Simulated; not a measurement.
# How the 5p states of In change at the (100) surface

A free-standing slab of In with (100) faces, 6 atomic layers thick. Computed with PBE (a plane-wave cutoff of 420 eV and 12 × 8 × 1 k-points). Curves are smoothed (Gaussian, σ = 0.15 eV).

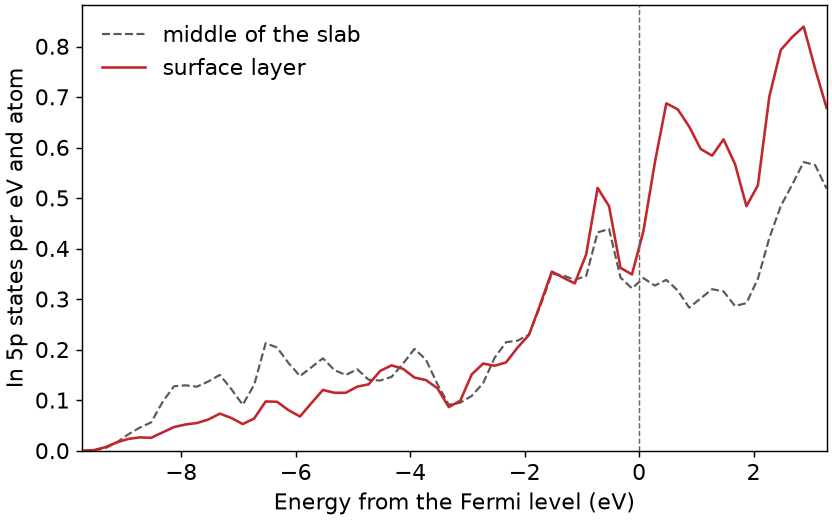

In the range drawn the filled In 5p states of a surface atom lie at −2.79 eV on average, those of an atom in the middle of the slab at −3.47 eV. At the Fermi level the surface atom has 0.40 In 5p states per eV, the inner one 0.33.

The run has no spin–orbit coupling, which matters for In. So thin a slab has no true bulk in its middle.

Run time: 22 s on 4 threads of Arm Neoverse V1, shared host (SCF, states at listed k-points, fields at the nuclei and DOS, PBE, In, 6 atoms, k-mesh 12×8×1, cutoff 420 eV).
